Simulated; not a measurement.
# Li5NbO5: the cost of one run

Computed with an electronic-structure code (DFT LDA, scalar-relativistic, plane waves, PAW, unless a step's input says otherwise).

72 further runs of the same task are left out: 72 set aside as unsound or not needed.

## (1) Starting point

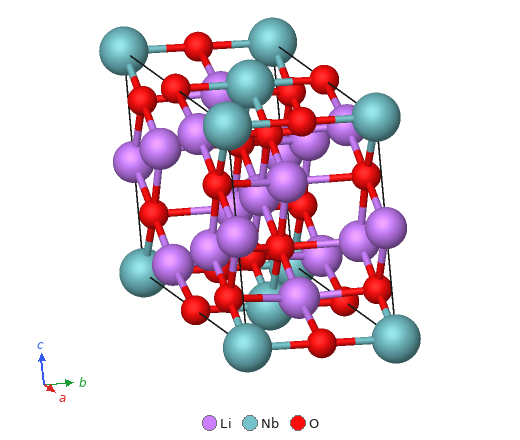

Start, viewed slightly off an axis; lithium purple, niobium teal, oxygen red. Atoms on the faces are drawn again on the opposite ones. The cell drawn here is the conventional one.

Coordinates:

```xyz
11
Lattice="4.9318 -2.0326 0.0000 4.9318 2.0326 0.0000 -1.9056 0.0000 5.5680" Properties=species:S:1:pos:R:3 pbc="T T T"
Li    6.3774    0.0000    1.9136
Li    5.1900    0.0000    4.7871
Li   -0.9528    0.0000    2.7840
Li    2.7679    0.0000    0.7809
Li    1.5806    0.0000    3.6544
Nb    0.0000    0.0000    0.0000
O     8.1000    0.0000    0.9727
O     7.0053    0.0000    3.8002
O     4.9318    0.0000    0.0000
O     0.9527    0.0000    1.7678
O    -0.1421    0.0000    4.5953
```

Source of the structure: the Materials Project (structure only).

## (7) Setting up the map

Atoms count from 1 in the order of the input.

The energy is mapped over a free internal coordinate and the cell.

First coordinate, shift of O7 along its free direction, its symmetry partners moved as symmetry demands (measured in the relaxed cell): 11 values from −0.15 Å. Second coordinate, volume per atom at fixed shape: 11 values from 8.502 to 9.980 Å³.

Nothing else is relaxed (all other coordinates fixed). Energies count from the relaxed crystal. Points are written as (first, second).

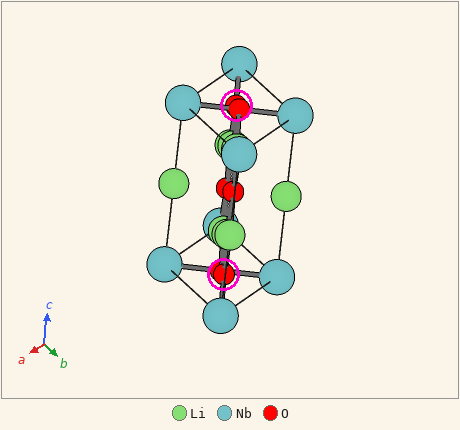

The geometry at (0.09 Å, 9.685 Å³). Rings mark the moved atoms.

(The set-up runs are not shown.)

## (8) Point (0.09 Å, 9.685 Å³)

input.yaml reads:

```yaml
crystal:
  lattice:
    - [4.8207021422, -2.0158371468, 0.0017602811]
    - [4.8207021422, 2.0158371468, 0.0017602811]
    - [-1.8606964829, 0.0, 5.480784642]
  atoms:
    - { symbol: Li, position: [0.7109411516, 0.7109411516, 0.3440026628] }
    - { symbol: Li, position: [0.6906897028, 0.6906897028, 0.8611561737] }
    - { symbol: Li, position: [0.0, 0.0, 0.5] }
    - { symbol: Li, position: [0.3093102972, 0.3093102972, 0.1388438263] }
    - { symbol: Li, position: [0.2890588484, 0.2890588484, 0.6559973372] }
    - { symbol: Nb, position: [0.0, 0.0, 0.0] }
    - { symbol: O, position: [0.8618568852, 0.8618568852, 0.1795363857] }
    - { symbol: O, position: [0.8410908504, 0.8410908504, 0.6794328431] }
    - { symbol: O, position: [0.5, 0.5, 0.0] }
    - { symbol: O, position: [0.1589091496, 0.1589091496, 0.3205671569] }
    - { symbol: O, position: [0.1381431148, 0.1381431148, 0.8204636143] }
basis:
  ecutwfc: 520.0
kpoints:
  mp_grid: { grid: [6, 6, 4] }
hamiltonian:
  xc: lda
  pseudopotentials: { kind: paw, paw: { folder: soft_1 } }
scf:
  occupations: { method: gaussian, width: 0.05 }
output:
  forces: true
  stress: true
  eigenvalues: true
```

Started as:

```
dft run input.yaml --threads 4 --pin off --max-ram 8192MiB --backend cpu --events-out ev --progress --plain --runs-dir out
```

What time and memory should one allow on 4 threads of Arm Neoverse N1, shared host?

About 8 s, with a peak of 0.57 GiB.
